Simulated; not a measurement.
# Angle-resolved view of the (001) face of TiSi2 (24-atom slab), part 5 of 5

How far below the vacuum do the levels of the (001) face of TiSi2 (24-atom slab) lie, and where along the normal do they sit?

DFT, PBE, plane-wave PAW, scalar-relativistic; PAW set soft_1.

So far. Step 2 (The crystal that the slab is cut from): At the Fermi level the DOS is 2.18 states/eV a cell, and on the broadened curves Ti 3d holds 70 % of the total there. Step 4 (Layer-resolved bands, DOS and potential): The largest force component on a free atom is 0.024 eV/Å, so the atoms are at rest for these settings too. At the Fermi level the DOS is 11.70 states/eV a cell, and on the broadened curves Ti 3d holds 62 % of the total there.

### Step 10. Z+1 stand-in on atom 7

System of this step: Ti8Si15P. The cell holds 24 atoms: 15 Si, 8 Ti and 1 P. Cell: a = 4.760 Å, b = 8.236 Å, c = 28.915 Å, α = 90.0°, β = 90.0°, γ = 149.9°. It derives from TiSi2. Regions: L1, 3 atoms (2 Si and 1 Ti); L2, 3 atoms (2 Si and 1 Ti); L3, 3 atoms (1 P, 1 Ti and 1 Si); mid, 6 atoms (4 Si and 2 Ti); rest, 9 atoms (6 Si and 3 Ti). Vacuum lies along c.

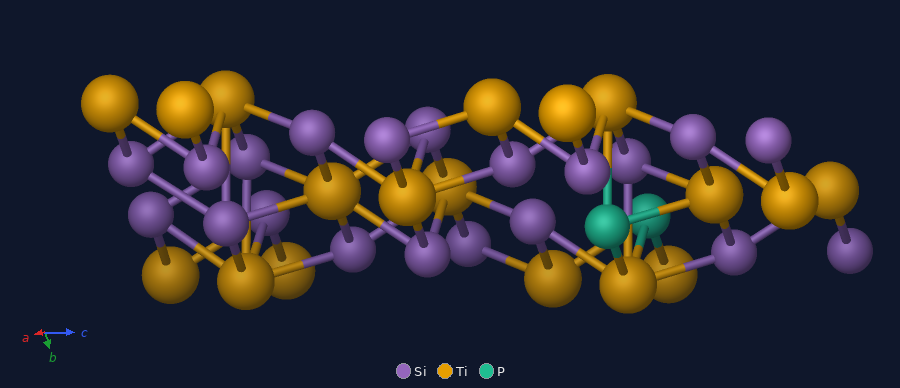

The cell of this step (silicon purple, titanium orange, phosphorus teal). Some periodic images of atoms are drawn too.

The same swap on atom 7.

input.yaml reads:

```yaml
crystal:
  lattice:
    - [4.7595489545, 0.0, 0.0]
    - [-7.1258533791, 4.1296379527, 0.0]
    - [0.0, 0.0, 28.91525]
  atoms:
    - { symbol: Si, position: [0.9782880384, 0.1490165286, 0.7592179818] }
    - { symbol: Si, position: [1.0217119616, 0.8509834714, 0.7592179818] }
    - { symbol: Ti, position: [1.0, 0.5, 0.7598207398] }
    - { symbol: Si, position: [0.5018732775, 0.1632802352, 0.685047317] }
    - { symbol: Si, position: [0.4981267225, 0.8367197648, 0.685047317] }
    - { symbol: Ti, position: [0.5, 0.5, 0.6857001666] }
    - { symbol: P, position: [0.9942029558, 0.660012036, 0.6105760252] }
    - { symbol: Si, position: [1.0057970442, 0.339987964, 0.6105760252] }
    - { symbol: Ti, position: [1.0, 1.0, 0.6108998824] }
    - { symbol: Si, position: [0.5, 0.333, 0.536844745] }
    - { symbol: Si, position: [0.5, 0.667, 0.536844745] }
    - { symbol: Ti, position: [0.5, 1.0, 0.536844745] }
    - { symbol: Si, position: [1.0, 0.167, 0.463155255] }
    - { symbol: Si, position: [1.0, 0.833, 0.463155255] }
    - { symbol: Ti, position: [1.0, 0.5, 0.463155255] }
    - { symbol: Si, position: [0.5057970442, 0.839987964, 0.3894239748] }
    - { symbol: Si, position: [0.4942029558, 0.160012036, 0.3894239748] }
    - { symbol: Ti, position: [0.5, 0.5, 0.3891001176] }
    - { symbol: Si, position: [0.9981267225, 0.3367197648, 0.314952683] }
    - { symbol: Ti, position: [1.0, 1.0, 0.3142998334] }
    - { symbol: Si, position: [1.0018732775, 0.6632802352, 0.314952683] }
    - { symbol: Si, position: [0.5217119616, 0.3509834714, 0.2407820182] }
    - { symbol: Si, position: [0.4782880384, 0.6490165286, 0.2407820182] }
    - { symbol: Ti, position: [0.5, 1.0, 0.2401792602] }
kpoints:
  mp_grid: { grid: [16, 10, 1] }
scf:
  occupations: { method: fermi_dirac, width: 0.05 }
  n_extra_bands: 20
hamiltonian:
  xc: pbe
  pseudopotentials: { kind: paw, paw: { folder: soft_1 } }
output:
  forces: true
  write_potential: true
  volumetric_format: []
efield:
  axis: 3
  dipole_correction: true
```

Started as:

```bash
$ dft run input.yaml --threads 4 --pin off --max-ram 14336MiB --backend cpu --events-out ev --progress --plain --runs-dir out
```

Numbers of over 12 decimals in the logs are rounded to 6 here.

Output:

```text
[...]
Crystal: 24 atoms, lattice volume = 568.335 Å³
Basis set: ecut = 420 eV, 10991 PW (Γ), exchange–correlation on 64×120×400 points (8 copies of the dense FFT grid, shifted against one another)
Bands: 101, of which v1, the nominal top of the filled ones, is band 81 counted from 1 (80 counted from 0)
Symmetry: 1 space group operations
[...]
k-point 0: bands = [... 77 lower, 4.9073, 4.9664, 4.9957, 5.1691, 6.2413, 6.3423, 6.3797, 6.5947, ... 16 higher]
  k-point 1: bands = [... 77 lower, 4.9046, 4.9645, 4.9855, 5.4288, 6.1810, 6.3112, 6.3806, 6.4156, ... 16 higher]
  k-point 2: bands = [... 77 lower, 5.0495, 5.0969, 5.3142, 5.6956, 6.0222, 6.1107, 6.1780, 6.4642, ... 16 higher]
  k-point 81: bands = [... 77 lower, 5.9111, 6.0354, 6.1144, 6.2814, 6.3573, 6.5053, 6.8777, 6.8967, ... 16 higher]
[key lines of the parts left out:]
SCF converged after 11 iterations
Free energy (F): -30299.221296 eV
Fermi energy:    6.163809 eV
Dipole field:    D = -0.001779 V/Å  (p = -0.005589 e·Å, saw-weighted, corrected)
Work function:   Φ+ = 3.7209 eV   Φ− = 3.6695 eV
```

Elapsed: 6.9 min, on 4 threads of Intel Xeon at 2.50GHz (Skylake/Cascade Lake), shared host; peak memory 3.6 GiB; 27 min of CPU time.

Numbers from this step:

- free energy: -30299.2213 eV
- energy at zero smearing: -30299.1718 eV
- smearing term TS: 0.09900 eV
- Fermi energy: 6.164 eV
- symmetry operations: 1

### Step 11. Shifts from the Z+1 runs

An atom with a screened core hole acts like the next element, so the difference of two such total energies is the shift between the two sites; positive is more bound. Shifts count from the last listed atom of each element.

```tsv
atom	region	replaced by	shell meant	free energy (eV)	shift (eV)
Ti3	layer 1	V	2p	-30590.973	+0.48
Ti6	layer 2	V	2p	-30591.383	+0.07
Ti9	layer 3	V	2p	-30591.456	+0.00
Si1	layer 1	P	2p	-30299.375	-0.15
Si4	layer 2	P	2p	-30299.189	+0.03
Si7	layer 3	P	2p	-30299.221	+0.00
```

The stand-in's nearest image is 4.8 Å away. The method gives no absolute levels and the same shift for every shell of an atom.

### Step 12. What came out

- work function: 3.67 eV
- Ti 3d centre of the filled part above −10 eV, from the plotted curve, middle: -2.21 eV
- Ti 3d centre of the filled part above −10 eV, from the plotted curve, layer 1: -2.04 eV
- Ti 3d centre of the filled part above −10 eV, from the plotted curve, layer 3: -2.22 eV
- Ti core shifts among the listed atoms, from the last listed one: +0.00 to +0.48 eV
- Si core shifts among the listed atoms, from the last listed one: -0.15 to +0.03 eV

What this shows: The Fermi level of the (001) face of TiSi2 (24-atom slab) lies 3.67 eV below the vacuum. Only the strongest levels a point were stored, too few to count surface states. Core shifts by the Z+1 route: Ti +0.00 to +0.48 eV; Si -0.15 to +0.03 eV. Among the sites run, the most bound Ti 2p level is that of Ti3 (layer 1), bonded to 8 Si; the least bound, 0.48 eV shallower, that of Ti9 (layer 3), bonded to 10 Si. Electronegativity alone would give the other order, so something outweighs it here, such as the screening of the hole. Among the sites run, the most bound Si 2p level is that of Si4 (layer 2), bonded to 5 Si and 5 Ti; the least bound, 0.19 eV shallower, that of Si1 (layer 1), bonded to 4 Ti and 3 Si. At 21.2 eV the valence spectrum has its highest listed peak within 10.8 eV at 1.1 eV (Ti 3d). At 1486.7 eV the valence spectrum has its highest listed peaks within 13 eV at 1.3 eV (mixed, Ti 3d leading), 2.3 eV (mixed, Si 3s leading), 6.2 eV (Si 3s), 7.0 eV (Si 3s) and 8.0 eV (Si 3s). The shell named is the one with most of the intensity, cross sections included, not always the one with most states there. In the main run, from 1486.7 eV towards hard X-rays the Si 3s share grows by 17 points, as its cross section falls more slowly with photon energy than those of the shells it gains on. The program warns of density or levels in the vacuum in some of these runs, so vacuum levels and energy differences can be a little off.

[Logs are printed without paths, hosts, clocks, repeated set-up lines and the standing remarks that a program may print on its own settings, such as how far it seeks lower states.]

[Hosts, paths, dates, database ids (printed as entryN), source tags and the programs' standing remarks are cut or masked in the printed files.]

[Maps of the electrostatic potential energy from the program leave out the sawtooth potential of an applied field or a dipole correction, so their vacuum need not be flat; work functions include it.]
